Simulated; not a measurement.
# Which phonons couple to the electrons of Lu

Lu, hexagonal, space group P6₃/mmc (No. 194); a = 3.505 Å and c = 5.463 Å. Computed with PBE: phonons by linear response on 6 × 6 × 3 wavevectors and couplings interpolated to a 36 × 36 × 20 mesh, at the computed lattice constants.

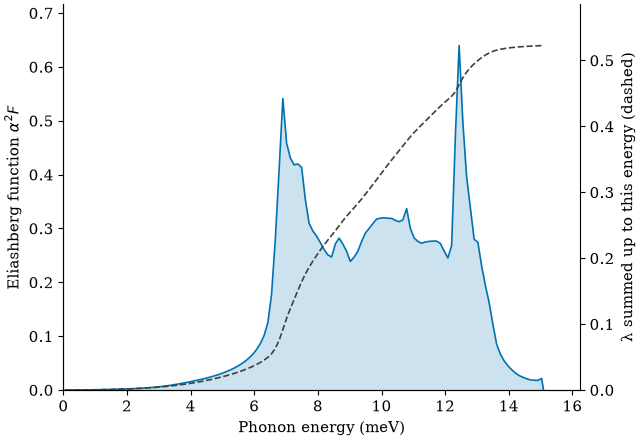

α²F counts the phonons at each energy, weighted by how strongly they scatter electrons at the Fermi level; λ is twice the integral of α²F(ω)/ω. The dashed line ends at λ = 0.52. Phonons under 8.9 meV supply half of it. The logarithmic mean of the phonon energies, weighted by the coupling, is 8.7 meV. With μ* = 0.1 for the Coulomb repulsion the Allen–Dynes formula turns these numbers into a superconducting transition near 1 K, an estimate that depends strongly on λ and μ*. The density of states at the Fermi level is 1.66 per eV, spin and cell.

Run time: 5.3 min on 1 × NVIDIA GB200 with 16 threads of Arm Neoverse V2, shared host (DFPT phonons and electron-phonon coupling, PBE, Lu, 2 atoms, k-mesh 18×18×9, cutoff 420 eV, q-mesh 6×6×3, dense mesh 36×36×20).
